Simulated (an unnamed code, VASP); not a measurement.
# Na2Te: VASP beside the unnamed code

Aim: how closely do two programs agree when they are given the same cell, functional and k mesh?

Main program and level: unnamed code; plane waves, with VASP 6.6.1 beside it; single point at LDA.

The database entry behind the starting cell differs from later determinations by our own check (0.1 to 0.3 % short, probably kX units), so it need not match the best structure at ambient conditions.

### Step 1. Set-up

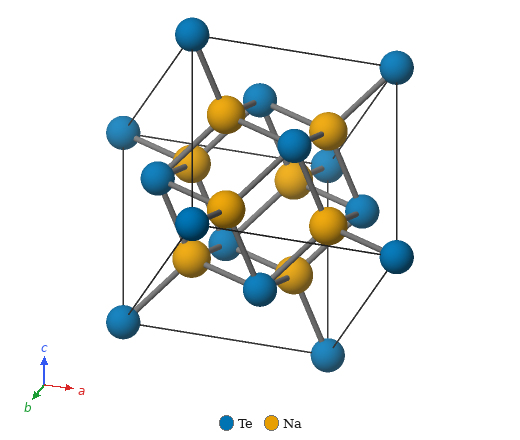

The cell as given, from a free direction (tellurium blue, sodium orange). This picture shows the conventional cell, with its axes. Some periodic images of atoms are drawn too.

### Step 2. The unnamed code: single point, LDA

The unnamed code runs on its default PAW (the set named soft_2) files.

A single point gives forces, pressure and levels at one fixed geometry, so differences don't come from the geometry; what else differs is listed under the comparison.

Input file input.yaml:

```yaml
crystal:
  lattice:
    - [0.0, 3.657, 3.657]
    - [3.657, 0.0, 3.657]
    - [3.657, 3.657, 0.0]
  atoms:
    - { symbol: Te, position: [0.0, 0.0, 0.0] }
    - { symbol: Na, position: [0.75, 0.75, 0.75] }
    - { symbol: Na, position: [0.25, 0.25, 0.25] }
hamiltonian:
  xc: lda
  pseudopotentials: { kind: paw }
kpoints:
  mp_grid: { grid: [5, 5, 5] }
scf:
  occupations: { method: gaussian, width: 0.01 }
  n_extra_bands: 4
output:
  forces: true
  stress: true
  eigenvalues: true
```

Started as:

```
dft run input.yaml --threads 2 --pin off --max-ram 4608MiB --backend cpu --events-out ev --progress --plain --runs-dir out
```

Numbers of over 12 decimals in the logs are rounded to 6 here.

Log:

```text
scf.n_extra_bands = 4 over 17 filled bands (N_el = 34.0): the run solves 21 bands
Engine: dft, aarch64-unknown-linux-gnu
Pseudopotentials: kind: paw
Pseudopotential: Te, paw, valence charge 16, recommended cutoff 420 eV (normal), Te.paw
Pseudopotential: Na, paw, valence charge 9, recommended cutoff 420 eV (normal), Na.paw
Functional definition: SPW92
  exchange = slater_x
  correlation = pw_c
Crystal: 3 atoms, lattice volume = 97.815 Å³
Basis set: ecut = 420 eV, 1917 PW (Γ)
Bands: 21, of which v1, the nominal top of the filled ones, is band 17 counted from 1 (16 counted from 0)
Symmetry: 48 space group operations
Space group: Fm-3m (ITA 225), of the structure as read, at distance tolerance 4.6e-5 Å
k-points: 10 of 125
Non-local potential: Te, projectors of the file, l = 0: 2, l = 1: 2, l = 2: 2, l = 3: 2
Non-local potential: Na, projectors of the file, l = 0: 3, l = 1: 2, l = 2: 1
PAW form: soft (Blöchl's): semilocal exchange-correlation on the pseudo side does not see the compensation charge
PAW frozen core: Te, regenerated for the run's functional, and the local potential with it (the file was generated under x = pbe(κ = 0.804, μ = 0.219515), c = pbe(β = 0.066725))
PAW frozen core: Na, regenerated for the run's functional, and the local potential with it (the file was generated under x = pbe(κ = 0.804, μ = 0.219515), c = pbe(β = 0.066725))
PAW one-centre angular grid: Te, 590 points (default); XC on 64 Gauss nodes
PAW one-centre angular grid: Na, 110 points (default); XC on 64 Gauss nodes
Initial density: superposition of atomic densities (neutral atoms: chi_scale 0, normalization atom), corrected by the library's trained network
Initial wavefunctions: pseudopotential atomic-orbital guess
Functional: x = slater, c = lda
SCF iter   1: F=—  HF=-9763.164274 eV  |F-HF|=—  |Δ(HF+E_count)|=         —  Δρ=5.54e-3  dr2=1.38e-2  ethr=1.77e-3  ⟨swp⟩=6.3  Hψ=1006  notcnv=0
preconditioner: auto → none  [insulator: Δε(μ)=1.822 eV  Ē_g=7.982 eV  σ=0.010 eV  W_gap=1.00  n_scr=14 (ndim 8)  ℏωp=10.6 eV  f_vac=0.164  D(μ)=0.00/eV (n_scr^D=0)  ε∞_Penn≈2.8]
SCF iter   2: F=—  HF=-9763.154377 eV  |F-HF|=—  |Δ(HF+E_count)|=   9.90e-3  Δρ=1.58e-3  dr2=1.22e-3  ethr=4.07e-5  ⟨swp⟩=2.0  Hψ=500  notcnv=0
SCF iter   3: F=—  HF=-9763.154145 eV  |F-HF|=—  |Δ(HF+E_count)|=   2.32e-4  Δρ=4.39e-4  dr2=1.13e-4  ethr=3.60e-6  ⟨swp⟩=2.0  Hψ=356  notcnv=0
SCF iter   4: F=—  HF=-9763.154142 eV  |F-HF|=—  |Δ(HF+E_count)|=   2.85e-6  Δρ=6.88e-5  dr2=1.18e-5  ethr=3.31e-7  ⟨swp⟩=2.0  Hψ=250  notcnv=0
SCF iter   5: F=—  HF=-9763.154139 eV  |F-HF|=—  |Δ(HF+E_count)|=   3.40e-6  Δρ=7.02e-6  dr2=3.40e-8  ethr=3.48e-8  ⟨swp⟩=2.0  Hψ=360  notcnv=0
SCF iter   6: F=-9763.154139 eV  HF=-9763.154139 eV  |F-HF|=5.75e-10  |Δ(HF+E_count)|=   6.29e-9  Δρ=1.79e-6  dr2=1.38e-9  ethr=1.00e-10  ⟨swp⟩=2.4  Hψ=740  notcnv=0
SCF 1 converged in 6 iterations: F = -9763.154139 eV  dr2 = 1.38e-9
  greatest PAW one-centre occupation: 0.999 electrons in one spin orbital (limit 2), on the Na atom at site 2 (counted from 0), in its partial waves of l = 0
SCF converged after 6 iterations
Free energy (F): -9763.154139 eV
Harris-Foulkes:  -9763.154139 eV  (|F-HF|=5.75e-10)
Internal energy: -9763.154139 eV  (E = F + TS)
E sigma→0 (E₀):  -9763.154139 eV
Fermi energy:    3.403788 eV
--- Per-component energies (eV) ---
  E_band       = -761.872192
  E_kinetic    = 423.375563
  E_local      = -4356.952827  (includes V_loc(G=0)·N_el)
  E_nonlocal   = -70.987291
  E_hartree    = 1955.750516
  E_xc         = -200.147617
  E_vxc        = -204.197816  (∫ρ·V_xc dr)
  E_paw        = -5000.112920  (= ΣΔE_a)
  E_vpaw       = -464.611255  (= ΣTr[D̂ρ^β])
  E_aug_tail   = -0.000176  (compensation charges beyond the density's cutoff)
  E_ewald      = -2515.039828
  E_core_change = 0.960441  (= ΣΔE_core)
  E_smearing   = -0.000000  (= −TS)
  E_closure    = -0.000000  (closes the sum)
  Σ components = -9763.154139   (vs F -9763.154139, Δ=0.00e0)
--- Forces (eV/Å), atoms counted from 1 ---
  atom   1  Te    -0.00000000     0.00000000     0.00000000
  atom   2  Na     0.00000000     0.00000000     0.00000000
  atom   3  Na     0.00000000     0.00000000    -0.00000000
  max |Σ_I F_I| component: 1.16e-17 eV/Å
--- Stress (GPa, compression-positive) ---
       -1.601686      -0.000000      -0.000000
       -0.000000      -1.601686      -0.000000
       -0.000000       0.000000      -1.601686
  P = ⅓ Tr σ = -1.6017 GPa (-16.017 kbar)
--- Band table (eV; the first three rows and the last of 10) ---
  k-point 0: bands = [... 13 lower, -6.7733, 2.4868, 2.4868, 2.4868, 4.3207, 8.0972, 8.0972, 8.0972]
  k-point 1: bands = [... 13 lower, -6.7011, 1.6114, 2.4145, 2.4145, 5.2691, 7.8531, 8.2676, 8.2676]
  k-point 2: bands = [... 13 lower, -6.5776, 0.7790, 2.3076, 2.3076, 5.7536, 7.9305, 7.9305, 8.2548]
  k-point 9: bands = [... 13 lower, -6.5028, 1.0569, 1.4934, 1.9233, 6.4816, 7.5774, 7.5890, 9.1838]
```

Elapsed: 1.6 s, on 2 threads of Arm Neoverse N1, shared host; peak memory 0.29 GiB; 2.1 s of CPU time.

The run ends at a pressure of -1.60 GPa.

### Step 3. VASP: single point, LDA

The same cell, functional (in two slightly different forms), mesh and smearing now go to VASP, with its own data sets and cutoff.

Lines of VASP's logs that name or quote its potential files are left out.

Input file INCAR:

```
SYSTEM = Na2Te
PREC = Accurate
ENCUT = 400
EDIFF = 1E-07
NELM = 100
ISMEAR = 0
SIGMA = 0.01
LREAL = .FALSE.
ALGO = Normal
GGA = CA
NBANDS = 16
LORBIT = 11
LWAVE = .FALSE.
LCHARG = .FALSE.
KPAR = 2
```

Input file POSCAR:

```
Na2Te
1.0
    0.0000000000      3.6570000000      3.6570000000
    3.6570000000      0.0000000000      3.6570000000
    3.6570000000      3.6570000000      0.0000000000
Te Na
1 2
Direct
    0.0000000000      0.0000000000      0.0000000000
    0.7500000000      0.7500000000      0.7500000000
    0.2500000000      0.2500000000      0.2500000000
```

Input file KPOINTS:

```
Automatic mesh
0
Gamma
5 5 5
0 0 0
```

The projector-augmented-wave data sets are Te and Na_pv (PBE family, release 64).

Started as:

```
mpirun -np 2 vasp_std
```

Log:

```text
[banner, memory and clock lines left out]
running    2 mpi-ranks, on    1 nodes
 distrk:  each k-point on    1 cores,    2 groups
 distr:  one band on    1 cores,    1 groups

 POSCAR found type information on POSCAR TeNa
 POSCAR found :  2 types and       3 ions
|                                                                             |
|               ----> ADVICE to this user running VASP <----                  |
|                                                                             |
|     You enforced a specific xc type in the INCAR file but a different       |
|     [... a line on the potential file left out ...]
|     I HOPE YOU KNOW WHAT YOU ARE DOING!                                     |
|                                                                             |

 LDA part: xc-table for (Slater(with rela. corr.)+CA(PZ))
 , standard interpolation
 POSCAR, INCAR and KPOINTS ok, starting setup
 FFT: planning ... GRIDC
 FFT: planning ... GRID_SOFT
 FFT: planning ... GRID
 WAVECAR not read
 entering main loop
       N       E                     dE             d eps       ncg     rms          rms(c)
DAV:   1     0.121874152470E+03    0.12187E+03   -0.85830E+03   336   0.979E+02
DAV:   2    -0.299711328301E+01   -0.12487E+03   -0.12281E+03   360   0.285E+02
DAV:   3    -0.977725208779E+01   -0.67801E+01   -0.67681E+01   384   0.750E+01
DAV:   4    -0.988703734344E+01   -0.10979E+00   -0.10977E+00   392   0.100E+01
DAV:   5    -0.989059959381E+01   -0.35623E-02   -0.35622E-02   416   0.159E+00    0.231E+00
DAV:   6    -0.955064033202E+01    0.33996E+00   -0.52139E-01   408   0.472E+00    0.139E+00
DAV:   7    -0.949336645398E+01    0.57274E-01   -0.22100E-01   368   0.235E+00    0.757E-01
DAV:   8    -0.949355007806E+01   -0.18362E-03   -0.10579E-02   336   0.103E+00    0.114E-01
DAV:   9    -0.949336416012E+01    0.18592E-03   -0.86087E-04   368   0.283E-01    0.623E-02
DAV:  10    -0.949348281584E+01   -0.11866E-03   -0.17144E-04   336   0.107E-01    0.334E-02
DAV:  11    -0.949348462160E+01   -0.18058E-05   -0.11004E-05   392   0.388E-02    0.127E-02
DAV:  12    -0.949348558514E+01   -0.96354E-06   -0.24020E-06   336   0.185E-02    0.465E-03
DAV:  13    -0.949348554208E+01    0.43061E-07   -0.14171E-07   312   0.237E-03
   1 F= -.94934855E+01 E0= -.94934855E+01  d E =-.198997E-42
```

From OUTCAR (step 3):

```text
ion  position               nearest neighbor table
   1  0.000  0.000  0.000-   2 3.17   2 3.17   2 3.17   2 3.17   3 3.17   3 3.17   3 3.17   3 3.17

  LATTYP: Found a face centered cubic cell.
 ALAT       =     7.3140000000

 Subroutine GETGRP returns: Found 48 space group operations
 (whereof 48 operations were pure point group operations)

The static configuration has the point symmetry O_h .

 Found     10 irreducible k-points:

   k-points           NKPTS =     10   k-points in BZ     NKDIM =     10   number of bands    NBANDS=     16

   dimension x,y,z NGX =    36 NGY =   36 NGZ =   36
   dimension x,y,z NGXF=    72 NGYF=   72 NGZF=   72

   ENCUT  =  400.0 eV  29.40 Ry    5.42 a.u.   8.43  8.43  8.43*2*pi/ulx,y,z

   NELECT =      20.0000    total number of electrons

 k-points in reciprocal lattice and weights: Automatic mesh
   0.00000000  0.00000000  0.00000000       0.008
   0.20000000  0.00000000  0.00000000       0.064
   0.40000000  0.00000000  0.00000000       0.064
   0.20000000  0.20000000  0.00000000       0.048
   0.40000000  0.20000000  0.00000000       0.192
  -0.40000000  0.20000000  0.00000000       0.192
  -0.20000000  0.20000000  0.00000000       0.096
   0.40000000  0.40000000  0.00000000       0.048
  -0.40000000  0.40000000  0.00000000       0.096
  -0.40000000  0.40000000  0.20000000       0.192

 average (electrostatic) potential at core
       1 -91.4300       2 -47.6812       3 -47.6812

 E-fermi :   0.5506

 k-point     1 :       0.0000    0.0000    0.0000
  band No.  band energies     occupation
    ...
      6     -22.4442      2.00000
      7      -8.7521      2.00000
      8       0.4561      2.00000
      9       0.4561      2.00000
     10       0.4561      2.00000
     11       2.3049      0.00000
     12       6.0439      0.00000
     13       6.0439      0.00000
     14       6.0439      0.00000
     15       7.9405      0.00000
    ...

 k-point     2 :       0.2000    0.0000    0.0000
  band No.  band energies     occupation
    ...
      6     -22.4460      2.00000
      7      -8.6775      2.00000
      8      -0.4236      2.00000
      9       0.3833      2.00000
     10       0.3833      2.00000
     11       3.2516      0.00000
     12       5.8105      0.00000
     13       6.2151      0.00000
     14       6.2151      0.00000
     15       7.3912      0.00000
    ...

 k-point     3 :       0.4000    0.0000    0.0000
  band No.  band energies     occupation
    ...
      6     -22.4511      2.00000
      7      -8.5497      2.00000
      8      -1.2624      2.00000
      9       0.2756      2.00000
     10       0.2756      2.00000
     11       3.7253      0.00000
     12       5.8794      0.00000
     13       5.8794      0.00000
     14       6.2278      0.00000
     15       8.3976      0.00000
    ...

  Total       -1.0074773     -1.0074773     -1.0074773      0.0000000      0.0000000     -0.0000000
  in kB      -16.5021668    -16.5021668    -16.5021668      0.0000000      0.0000000     -0.0000000
  external PRESSURE =     -16.5021668 kB  Pullay stress =       0.0000000 kB

  energy-cutoff  :      400.00
  volume of cell :       97.81
      direct lattice vectors                 reciprocal lattice vectors
     0.000000000  3.657000000  3.657000000    -0.136724091  0.136724091  0.136724091
     3.657000000  0.000000000  3.657000000     0.136724091 -0.136724091  0.136724091
     3.657000000  3.657000000  0.000000000     0.136724091  0.136724091 -0.136724091

 POSITION                                       TOTAL-FORCE (eV/Angst)
 -----------------------------------------------------------------------------------
      0.00000      0.00000      0.00000        -0.000000      0.000000     -0.000000
      5.48550      5.48550      5.48550        -0.000000     -0.000000      0.000000
      1.82850      1.82850      1.82850         0.000000      0.000000      0.000000
 -----------------------------------------------------------------------------------
    total drift:                                0.000000      0.000000      0.000000

  FREE ENERGIE OF THE ION-ELECTRON SYSTEM (eV)
  ---------------------------------------------------
  free  energy   TOTEN  =        -9.4934855421 eV

  energy  without entropy=       -9.4934855421  energy(sigma->0) =       -9.49348554

 total charge
# of ion       s       p       d       tot
------------------------------------------
    1        1.345   2.105   0.002   3.452
    2        0.064   5.981   0.000   6.045
    3        0.064   5.981   0.000   6.045
--------------------------------------------------
tot          1.473  14.067   0.002  15.542

[... 3 further parts left out ...]
```

The run ends at a pressure of -1.65 GPa.

### Step 4. Side by side

Known differences besides the PAW data sets themselves: the two LDA forms differ slightly; the data sets hold 34 valence electrons in the unnamed code (default PAW (the set named soft_2) files) and 20 in VASP; the cutoff is 420 eV in the unnamed code and 400 eV in VASP; the unnamed code makes its cores anew for this functional, VASP keeps those of its PBE data sets. Total energies have different zeros and are not compared.

Both answers:

| quantity | unnamed code | VASP | difference |
| --- | --- | --- | --- |
| pressure (GPa) | -1.60 | -1.65 | +0.05 |
| gap on the k mesh (eV) | 1.834 | 1.849 | -0.015 |

The unnamed code's pressure holds a Pulay correction of 0.01 GPa; VASP's holds none.

### Step 5. Summary of results

| Item | Value |
| --- | --- |
| difference in gap on the k mesh (single point, LDA) | -0.015 eV |

In words: The difference in gap on the k mesh is -0.015 eV (single point, LDA), within the 0.08 eV picked in this series as the mark of a large difference. Differences of this kind measure data sets and numerical settings, not the functional's error against experiment.

[Lines on the potential files, build, host, timing and source positions are cut from VASP's logs without a mark.]

[Logs are printed without paths, hosts, clocks, repeated set-up lines and the standing remarks that a program may print on its own settings, such as how far it seeks lower states.]

[Hosts, paths, dates, database ids (printed as entryN), source tags and the programs' standing remarks are cut or masked in the printed files.]
